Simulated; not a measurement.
**AlH4 (doublet): from Hartree-Fock to the top rungs at distance Al1–H4 along a hydrogen transfer = 1.893 Å, cc-pVTZ**

Aim: climb from Hartree-Fock through coupled cluster and multireference methods for AlH4 (doublet) at one geometry and basis, and see what each rung misses.

The runs use an electronic-structure code, Gaussian basis; cc-pVTZ, core rule «outside noble gas», up to 5 orbitals frozen.

Plan: UHF; CCSD(T) on ROHF; CCSD(T) on UHF; BCCD(T) on ROHF; CCSDT(Q) on ROHF; CCSDT(Q) on UHF; CASSCF and MRCISD+Q, 3 electrons in 3 orbitals; CASSCF and NEVPT2, 3 electrons in 3 orbitals; CASSCF and MRCISD+Q, 7 electrons in 8 orbitals; CASSCF and MRCISD+Q(relaxed), 7 electrons in 8 orbitals; CASSCF and NEVPT2, 7 electrons in 8 orbitals.

9 further runs of the same task are left out: 9 for a known fault of the program.

## (1) The geometry

The geometry derives from fragments relaxed apart (PBE0/def2-TZVP) and kept rigid, so it is no stationary point. A hydrogen atom is moved between rigid fragments.

5 atoms, charge 0, spin multiplicity 2.

Atoms are counted from 1 here; the program's logs count them from 0.

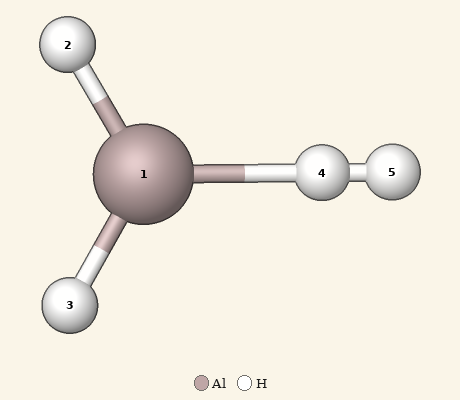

The geometry (aluminium light grey, hydrogen white); atoms are numbered from 1 in the order of the file.

In the tables R marks a restricted open-shell determinant and U an unrestricted one; 'pair' is the active space of 3 electrons in 3 orbitals; 'valence' is the active space of 7 electrons in 8 orbitals; energies count from the table's Hartree-Fock row.

## (2) UHF

in.yaml

```yaml
crystal:
  periodic: [false, false, false]
  atoms:
    - {symbol: Al, position_ang: [-0.095718, 0.000000, 0.000000]}
    - {symbol: H, position_ang: [-0.888642, 1.373384, 0.000000]}
    - {symbol: H, position_ang: [-0.888642, -1.373384, 0.000000]}
    - {symbol: H, position_ang: [1.797282, 0.000000, 0.000000]}
    - {symbol: H, position_ang: [2.542282, 0.000000, 0.000000]}
basis:
  gaussian: {orbitals: cc-pVTZ}
magnetization: {spin_polarized: true, initial_magnetization: 1}
hamiltonian: {xc: hf}
output: {orbitals: {seedname: orbitals}}
```

Started as:

```bash
$ dft run in.yaml --threads 1 --pin off --events-out ev --progress --plain --max-ram 2816MiB --backend cpu
```

What it wrote:

```text
Functional definition: HF
  name "HF"
  cite "Fock, Z. Phys. 61, 126 (1930) doi:10.1007/BF01340294"
  parent pbe
  exchange = exact_x
  correlation = 0
582 factors; their error is unknown
mean field evaluation 1: about -6642.3209 eV, gradient 7.2e0 eV
mean field evaluation 2: about -6642.9460 eV, gradient 2.4e0 eV
mean field evaluation 4: about -6643.0438 eV, gradient 2.9e-1 eV
mean field evaluation 8: about -6643.0462 eV, gradient 4.9e-2 eV
mean field evaluation 16: about -6643.1374 eV, gradient 2.2e-5 eV
mean field evaluation 32: about -6642.5411 eV, gradient 3.7e0 eV
mean field -6643.13742226 eV, -244.1307973877 hartree, gradient 2.2e-5 eV, S^2 0.763025; 3 other end points of the search recorded, 0 dependent functions left out
reference -6643.13742226 eV, -244.1307973877 hartree; 9, 8 occupied and 81, 82 virtual orbitals, 582 factors
Total energy: -6643.13742226 eV, -244.1307973877 hartree
```

Run time: 1.1 s. Hardware: 1 thread of AMD EPYC 7R13, shared host; peak memory 0.28 GiB.

From the report: ⟨S²⟩ of the determinant 0.763 (pure doublet: 0.75).

## (3) CCSD(T) on ROHF

in.yaml, as its differences from that of step 2:

```diff
@@ -10,4 +10,3 @@
   gaussian: {orbitals: cc-pVTZ}
-magnetization: {spin_polarized: true, initial_magnetization: 1}
-hamiltonian: {xc: hf}
-output: {orbitals: {seedname: orbitals}}
+magnetization: {spin_polarized: false, initial_magnetization: 1}
+correlation: {method: ccsd_t, electrons: outside_noble_gas}
```

The command is unchanged.

What it wrote (excerpt; [...] marks lines left out):

```text
Functional definition: HF
  name "HF"
  cite "Fock, Z. Phys. 61, 126 (1930) doi:10.1007/BF01340294"
  parent pbe
[...]
512 factors; integrals over basis functions are off by at most 1.6e-3 eV
[...]
mean field -6643.04583007 eV, -244.1274314369 hartree, gradient 4.4e-6 eV, S^2 0.750000; 6 other end points of the search recorded, 0 dependent functions left out
[...]
determinant -6643.04583007 eV, -244.1274314369 hartree, with singles and doubles -6646.94049307 eV, -244.2705576621 hartree
determinant -6642.08986629 eV, -244.0923004159 hartree, with singles and doubles -6646.11342184 eV, -244.2401633550 hartree
5 core orbitals not correlated: weight in the atoms' cores, before any rotation towards them, 1.000 or more for the frozen orbitals, at most 0.000 for the correlated occupied ones
reference -6643.04583007 eV, -244.1274314369 hartree; 4, 3 occupied and 81, 82 virtual orbitals, 512 factors
second order -2.97302635 eV of doubles, -0.04383545 eV of singles
cycle   1  -3.74942441 eV  change   -3.2e-1 eV  update   2.0e-2
[...]
cycle   9  -3.75933792 eV  change    1.8e-6 eV  update   4.0e-6
perturbative correction -0.06464464 eV, -0.0023756468 hartree
Total energy: -6646.86981263 eV, -244.2679602040 hartree
```

Wall time 4.8 s (1 thread of AMD EPYC 7R13, shared host); peak memory 0.39 GiB.

From the report: correlation -3.8240 eV; T1 0.019; largest double amplitude 0.03.

## (4) CCSD(T) on UHF

in.yaml, as its differences from that of step 3:

```diff
@@ -10,3 +10,3 @@
   gaussian: {orbitals: cc-pVTZ}
-magnetization: {spin_polarized: false, initial_magnetization: 1}
+magnetization: {spin_polarized: true, initial_magnetization: 1}
 correlation: {method: ccsd_t, electrons: outside_noble_gas}
```

Launched as before.

What it wrote (excerpt; [...] marks lines left out):

```text
Functional definition: HF
  name "HF"
  cite "Fock, Z. Phys. 61, 126 (1930) doi:10.1007/BF01340294"
  parent pbe
[...]
512 factors; integrals over basis functions are off by at most 1.6e-3 eV
[...]
mean field -6643.13758126 eV, -244.1308032310 hartree, gradient 8.9e-6 eV, S^2 0.763025; 6 other end points of the search recorded, 0 dependent functions left out
determinant -6643.13758126 eV, -244.1308032310 hartree, with singles and doubles -6646.93667021 eV, -244.2704171748 hartree
determinant -6642.20050377 eV, -244.0963662682 hartree, with singles and doubles -6646.10414956 eV, -244.2398226050 hartree
5 core orbitals not correlated: weight in the atoms' cores, before any rotation towards them, 1.000 or more for the frozen orbitals, at most 0.000 for the correlated occupied ones
reference -6643.13758126 eV, -244.1308032310 hartree; 4, 3 occupied and 81, 82 virtual orbitals, 512 factors
second order -2.92467907 eV of doubles, -0.00000000 eV of singles
cycle   1  -3.65955523 eV  change   -3.1e-1 eV  update   2.0e-2
[...]
cycle   9  -3.66943457 eV  change    1.5e-6 eV  update   3.7e-6
perturbative correction -0.06304937 eV, -0.0023170216 hartree
Total energy: -6646.87006520 eV, -244.2679694857 hartree
```

Wall time 3.6 s (1 thread of AMD EPYC 7R13, shared host); peak memory 0.39 GiB.

From the report: ⟨S²⟩ of the determinant 0.763 (pure doublet: 0.75); correlation -3.7325 eV; T1 0.014; largest double amplitude 0.03.

## (5) BCCD(T) on ROHF

in.yaml, as its differences from that of step 4:

```diff
@@ -10,3 +10,3 @@
   gaussian: {orbitals: cc-pVTZ}
-magnetization: {spin_polarized: true, initial_magnetization: 1}
-correlation: {method: ccsd_t, electrons: outside_noble_gas}
+magnetization: {spin_polarized: false, initial_magnetization: 1}
+correlation: {method: bccd_t, electrons: outside_noble_gas}
```

Started as:

```bash
$ dft run in.yaml --threads 2 --pin off --events-out ev --progress --plain --max-ram 16896MiB --backend cuda --devices 0, --max-vram 18GiB
```

What it wrote (excerpt; [...] marks lines left out):

```text
Functional definition: HF
  name "HF"
  cite "Fock, Z. Phys. 61, 126 (1930) doi:10.1007/BF01340294"
  parent pbe
[...]
512 factors; integrals over basis functions are off by at most 1.6e-3 eV
[...]
mean field -6643.04583007 eV, -244.1274314369 hartree, gradient 4.4e-6 eV, S^2 0.750000; 6 other end points of the search recorded, 0 dependent functions left out
[...]
determinant -6643.04583007 eV, -244.1274314369 hartree, with singles and doubles -6646.94049195 eV, -244.2705576213 hartree
determinant -6642.08986629 eV, -244.0923004159 hartree, with singles and doubles -6646.11342100 eV, -244.2401633243 hartree
5 core orbitals not correlated: weight in the atoms' cores, before any rotation towards them, 1.000 or more for the frozen orbitals, at most 0.000 for the correlated occupied ones
reference -6643.04583007 eV, -244.1274314369 hartree; 4, 3 occupied and 81, 82 virtual orbitals, 512 factors
second order -2.97302635 eV of doubles, -0.04383545 eV of singles
cycle   1  -3.75227461 eV  change   -3.2e-1 eV  update   2.0e-2
[...]
cycle   9  -3.75833104 eV  change   -5.7e-9 eV  update   5.0e-6
perturbative correction -0.06549954 eV, -0.0024070638 hartree
Total energy: -6646.86966065 eV, -244.2679546189 hartree
```

It took 2.6 s on 1 × H100 (card shared with other runs) with 2 threads of AMD EPYC 7R13, shared host; peak host memory 0.84 GiB.

From the report: correlation -3.8238 eV; largest double amplitude 0.03.

## (6) CCSDT(Q) on ROHF

in.yaml, as its differences from that of step 5:

```diff
@@ -11,2 +11,2 @@
 magnetization: {spin_polarized: false, initial_magnetization: 1}
-correlation: {method: bccd_t, electrons: outside_noble_gas}
+correlation: {method: ccsdt_q, electrons: outside_noble_gas}
```

Same command.

What it wrote (excerpt; [...] marks lines left out):

```text
Functional definition: HF
  name "HF"
  cite "Fock, Z. Phys. 61, 126 (1930) doi:10.1007/BF01340294"
  parent pbe
[...]
1070 factors; integrals over basis functions are off by at most 2.6e-7 eV
[...]
mean field -6643.04583509 eV, -244.1274316213 hartree, gradient 5.0e-6 eV, S^2 0.750000; 6 other end points of the search recorded, 0 dependent functions left out
[...]
determinant -6643.04583509 eV, -244.1274316213 hartree, with singles and doubles -6646.94050945 eV, -244.2705582642 hartree
determinant -6642.08987684 eV, -244.0923008035 hartree, with singles and doubles -6646.11344070 eV, -244.2401640484 hartree
5 core orbitals not correlated: weight in the atoms' cores, before any rotation towards them, 1.000 or more for the frozen orbitals, at most 0.000 for the correlated occupied ones
reference -6643.04583509 eV, -244.1274316213 hartree; 4, 3 occupied and 81, 82 virtual orbitals, 1070 factors
second order -2.97304348 eV of doubles, -0.04383545 eV of singles
cycle   1  -3.53362058 eV  change   -5.2e-1 eV  update   6.0e-2
[...]
cycle  15  -3.84163238 eV  change    7.2e-7 eV  update   2.6e-7
perturbative correction -0.00141772 eV, -0.0000521001 hartree
Total energy: -6646.88888519 eV, -244.2686611076 hartree
```

It took 5.5 s on 1 × H100 (card shared with other runs) with 2 threads of AMD EPYC 7R13, shared host; peak host memory 0.86 GiB.

From the report: correlation -3.8431 eV; T1 0.020; largest double amplitude 0.04.

## (7) CCSDT(Q) on UHF

in.yaml, as its differences from that of step 6:

```diff
@@ -10,3 +10,3 @@
   gaussian: {orbitals: cc-pVTZ}
-magnetization: {spin_polarized: false, initial_magnetization: 1}
+magnetization: {spin_polarized: true, initial_magnetization: 1}
 correlation: {method: ccsdt_q, electrons: outside_noble_gas}
```

Launched as before.

What it wrote (excerpt; [...] marks lines left out):

```text
Functional definition: HF
  name "HF"
  cite "Fock, Z. Phys. 61, 126 (1930) doi:10.1007/BF01340294"
  parent pbe
[...]
1070 factors; integrals over basis functions are off by at most 2.6e-7 eV
[...]
mean field -6643.13758624 eV, -244.1308034141 hartree, gradient 8.3e-6 eV, S^2 0.763025; 6 other end points of the search recorded, 0 dependent functions left out
determinant -6643.13758624 eV, -244.1308034141 hartree, with singles and doubles -6646.93668637 eV, -244.2704177687 hartree
determinant -6642.20051379 eV, -244.0963666367 hartree, with singles and doubles -6646.10416784 eV, -244.2398232770 hartree
5 core orbitals not correlated: weight in the atoms' cores, before any rotation towards them, 1.000 or more for the frozen orbitals, at most 0.000 for the correlated occupied ones
reference -6643.13758624 eV, -244.1308034141 hartree; 4, 3 occupied and 81, 82 virtual orbitals, 1070 factors
second order -2.92469579 eV of doubles, -0.00000000 eV of singles
cycle   1  -3.43755202 eV  change   -5.1e-1 eV  update   6.0e-2
[...]
cycle  15  -3.75065955 eV  change    7.7e-7 eV  update   2.7e-7
perturbative correction -0.00152758 eV, -0.0000561375 hartree
Total energy: -6646.88977338 eV, -244.2686937478 hartree
```

It took 5.5 s on 1 × H100 (card shared with other runs) with 2 threads of AMD EPYC 7R13, shared host; peak host memory 0.86 GiB.

From the report: ⟨S²⟩ of the determinant 0.763 (pure doublet: 0.75); correlation -3.7522 eV; T1 0.015; largest double amplitude 0.04.

## (8) CASSCF and MRCISD+Q, 3 electrons in 3 orbitals

in.yaml, as its differences from that of step 7:

```diff
@@ -10,3 +10,3 @@
   gaussian: {orbitals: cc-pVTZ}
-magnetization: {spin_polarized: true, initial_magnetization: 1}
-correlation: {method: ccsdt_q, electrons: outside_noble_gas}
+magnetization: {spin_polarized: false, initial_magnetization: 1}
+correlation: {method: fic_mrcisd_q, electrons: outside_noble_gas, active_space: {window: {electrons: 3, orbitals: 3}}}
```

The command is unchanged.

What it wrote:

```text
Functional definition: HF
  name "HF"
  cite "Fock, Z. Phys. 61, 126 (1930) doi:10.1007/BF01340294"
  parent pbe
  exchange = exact_x
  correlation = 0
512 factors; integrals over basis functions are off by at most 1.6e-3 eV
mean field evaluation 1: about -6642.3930 eV, gradient 8.4e0 eV
mean field evaluation 2: about -6642.3977 eV, gradient 8.4e0 eV
mean field evaluation 4: about -6643.0436 eV, gradient 4.8e-1 eV
mean field evaluation 8: about -6643.0458 eV, gradient 2.9e-4 eV
mean field evaluation 16: about -6642.0899 eV, gradient 4.8e-3 eV
mean field evaluation 32: about -6642.9400 eV, gradient 1.7e0 eV
mean field -6643.04583007 eV, -244.1274314369 hartree, gradient 4.4e-6 eV, S^2 0.750000; 6 other end points of the search recorded, 0 dependent functions left out
reference -6643.04583007 eV, -244.1274314369 hartree; 9, 8 occupied and 81, 82 virtual orbitals, 512 factors
state -6643.53824238 eV, -244.1455272554 hartree
contracted CI cycle   1: correlation 0.00000000 eV, 0.0000000000 hartree, residual 1.52e1 eV
contracted CI cycle   2: correlation -3.01399932 eV, -0.1107624319 hartree, residual 3.24e0 eV
contracted CI cycle   3: correlation -3.13100156 eV, -0.1150621851 hartree, residual 7.31e-1 eV
contracted CI cycle   4: correlation -3.13948679 eV, -0.1153740114 hartree, residual 2.74e-1 eV
contracted CI cycle   5: correlation -3.14060175 eV, -0.1154149856 hartree, residual 1.00e-1 eV
contracted CI cycle   6: correlation -3.14074902 eV, -0.1154203976 hartree, residual 4.39e-2 eV
contracted CI cycle   7: correlation -3.14077406 eV, -0.1154213177 hartree, residual 1.54e-2 eV
contracted CI cycle   8: correlation -3.14077722 eV, -0.1154214341 hartree, residual 5.80e-3 eV
contracted CI cycle   9: correlation -3.14077767 eV, -0.1154214504 hartree, residual 1.99e-3 eV
contracted CI cycle  10: correlation -3.14077773 eV, -0.1154214525 hartree, residual 6.61e-4 eV
state -6643.53824238 eV, -244.1455272554 hartree; corrected -6646.89761958 eV, -244.2689820905 hartree
state -6643.41723400 eV, -244.1410802794 hartree
contracted CI cycle   1: correlation 0.00000000 eV, 0.0000000000 hartree, residual 1.56e1 eV
contracted CI cycle   2: correlation -3.12498553 eV, -0.1148411001 hartree, residual 3.26e0 eV
contracted CI cycle   3: correlation -3.24869741 eV, -0.1193874279 hartree, residual 7.25e-1 eV
contracted CI cycle   4: correlation -3.25767006 eV, -0.1197171666 hartree, residual 2.74e-1 eV
contracted CI cycle   5: correlation -3.25873691 eV, -0.1197563725 hartree, residual 9.09e-2 eV
contracted CI cycle   6: correlation -3.25886404 eV, -0.1197610446 hartree, residual 3.38e-2 eV
contracted CI cycle   7: correlation -3.25888102 eV, -0.1197616687 hartree, residual 1.32e-2 eV
contracted CI cycle   8: correlation -3.25888356 eV, -0.1197617617 hartree, residual 5.15e-3 eV
contracted CI cycle   9: correlation -3.25888395 eV, -0.1197617764 hartree, residual 1.98e-3 eV
contracted CI cycle  10: correlation -3.25888401 eV, -0.1197617784 hartree, residual 7.32e-4 eV
state -6643.41723400 eV, -244.1410802794 hartree; corrected -6646.90523213 eV, -244.2692618467 hartree
state -6643.41723400 eV, -244.1410802794 hartree; corrected -6646.90523213 eV, -244.2692618467 hartree
the orbitals are reached from a further start. From the first start the search ends at -6643.53824193 eV, -244.1455272389 hartree
WARN: the results are in doubt because another end's mean lies 0.121 eV lower, and its corrected mean 0.008 eV higher
Total energy: -6646.90523213 eV, -244.2692618467 hartree
In doubt: another end's mean lies 0.121 eV lower, and its corrected mean 0.008 eV higher
```

Run time: 2.3 s. Hardware: 1 × H100 (card shared with other runs) with 2 threads of AMD EPYC 7R13, shared host; peak host memory 0.83 GiB.

From the report: 9 determinants; active occupations 1.98, 1.00, 0.02. Mind the lines of doubt at the end of the log.

## (9) CASSCF and NEVPT2, 3 electrons in 3 orbitals

in.yaml, as its differences from that of step 8:

```diff
@@ -11,2 +11,2 @@
 magnetization: {spin_polarized: false, initial_magnetization: 1}
-correlation: {method: fic_mrcisd_q, electrons: outside_noble_gas, active_space: {window: {electrons: 3, orbitals: 3}}}
+correlation: {method: sc_nevpt2, electrons: outside_noble_gas, active_space: {window: {electrons: 3, orbitals: 3}}}
```

The command is unchanged.

What it wrote (excerpt; [...] marks lines left out):

```text
Functional definition: HF
  name "HF"
  cite "Fock, Z. Phys. 61, 126 (1930) doi:10.1007/BF01340294"
  parent pbe
[...]
512 factors; integrals over basis functions are off by at most 1.6e-3 eV
[...]
mean field -6643.04583007 eV, -244.1274314369 hartree, gradient 4.4e-6 eV, S^2 0.750000; 6 other end points of the search recorded, 0 dependent functions left out
reference -6643.04583007 eV, -244.1274314369 hartree; 9, 8 occupied and 81, 82 virtual orbitals, 512 factors
state -6643.53824238 eV, -244.1455272554 hartree
state -6643.53824238 eV, -244.1455272554 hartree; corrected -6646.05115240 eV, -244.2378749953 hartree
state -6643.41723400 eV, -244.1410802794 hartree
state -6643.41723400 eV, -244.1410802794 hartree; corrected -6646.03346497 eV, -244.2372249942 hartree
state -6643.53824238 eV, -244.1455272554 hartree; corrected -6646.05115240 eV, -244.2378749953 hartree
Total energy: -6646.05115240 eV, -244.2378749953 hartree
```

Wall time 3 s (1 × H100 (card shared with other runs) with 2 threads of AMD EPYC 7R13, shared host); peak host memory 0.81 GiB.

From the report: 9 determinants; active occupations 1.98, 1.00, 0.02.

## (10) CASSCF and MRCISD+Q, 7 electrons in 8 orbitals

in.yaml, as its differences from that of step 9:

```diff
@@ -11,2 +11,2 @@
 magnetization: {spin_polarized: false, initial_magnetization: 1}
-correlation: {method: sc_nevpt2, electrons: outside_noble_gas, active_space: {window: {electrons: 3, orbitals: 3}}}
+correlation: {method: fic_mrcisd_q, electrons: outside_noble_gas, active_space: {window: {electrons: 7, orbitals: 8}, shells: [{species: Al, l: s, shell: 3}, {species: Al, l: p, shell: 3}, {species: H, l: s, shell: 1}]}}
```

Same command.

What it wrote (excerpt; [...] marks lines left out):

```text
Functional definition: HF
  name "HF"
  cite "Fock, Z. Phys. 61, 126 (1930) doi:10.1007/BF01340294"
  parent pbe
[...]
1070 factors; integrals over basis functions are off by at most 2.6e-7 eV
[...]
mean field -6643.04583509 eV, -244.1274316213 hartree, gradient 5.0e-6 eV, S^2 0.750000; 6 other end points of the search recorded, 0 dependent functions left out
reference -6643.04583509 eV, -244.1274316213 hartree; 9, 8 occupied and 81, 82 virtual orbitals, 1070 factors
state -6644.41150285 eV, -244.1776189857 hartree
contracted CI cycle   1: correlation 0.00000000 eV, 0.0000000000 hartree, residual 1.35e1 eV
contracted CI cycle   2: correlation -2.21771023 eV, -0.0814993478 hartree, residual 3.27e0 eV
contracted CI cycle   3: correlation -2.34628674 eV, -0.0862244473 hartree, residual 8.65e-1 eV
contracted CI cycle   4: correlation -2.35525049 eV, -0.0865538590 hartree, residual 2.33e-1 eV
contracted CI cycle   5: correlation -2.35588110 eV, -0.0865770335 hartree, residual 6.58e-2 eV
contracted CI cycle   6: correlation -2.35593397 eV, -0.0865789764 hartree, residual 2.03e-2 eV
contracted CI cycle   7: correlation -2.35593912 eV, -0.0865791659 hartree, residual 6.28e-3 eV
contracted CI cycle   8: correlation -2.35593961 eV, -0.0865791838 hartree, residual 1.96e-3 eV
contracted CI cycle   9: correlation -2.35593966 eV, -0.0865791856 hartree, residual 6.01e-4 eV
state -6644.41150285 eV, -244.1776189857 hartree; corrected -6646.88151050 eV, -244.2683900929 hartree
Total energy: -6646.88151050 eV, -244.2683900929 hartree
Checks for a lower state left out: starts, orbital_swaps
```

Wall time 3.8 s (1 × H100 (card shared with other runs) with 2 threads of AMD EPYC 7R13, shared host); peak host memory 0.87 GiB.

From the report: 990 determinants; active occupations 1.98, 1.97, 1.97, 1.00, 0.03, 0.02, 0.02, 0.01.

(Continued in part 2 of 2.)
